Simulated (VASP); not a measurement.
# Band structure of CuI

Marshite (CuI), cubic, space group F4̄3m (No. 216); a = 6.063 Å. The bands below were calculated in VASP with the r²SCAN+U functional (a plane-wave cutoff of 350 eV and 6 × 6 × 6 k-points). Dots are the computed points. Zero is the top of the valence band.

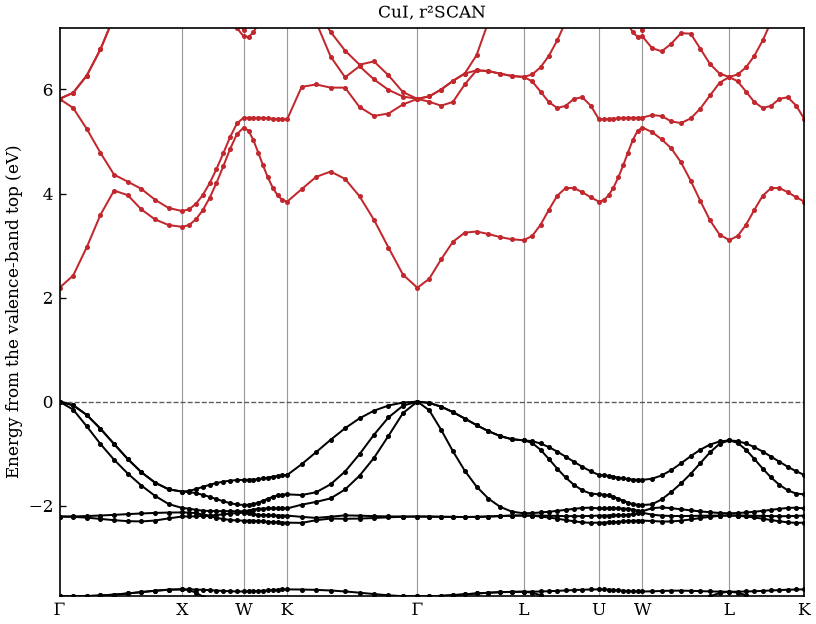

## Questions

1. Where on the path is the highest filled state?
2. Where does the lowest empty state lie?
3. Is the gap on this path direct, and how large is it?

## Answers

1. At Γ.
2. At Γ.
3. Direct, 2.19 eV.

Spin–orbit coupling is left out; with I in the crystal it would split and shift some of these bands, gaps included.

Run time: 28 s on 4 MPI ranks of Intel Xeon 6975P-C (Granite Rapids), shared host (VASP, SCF and bands, r2SCAN+U, CuI, 2 atoms, k-mesh 6×6×6, cutoff 350 eV).
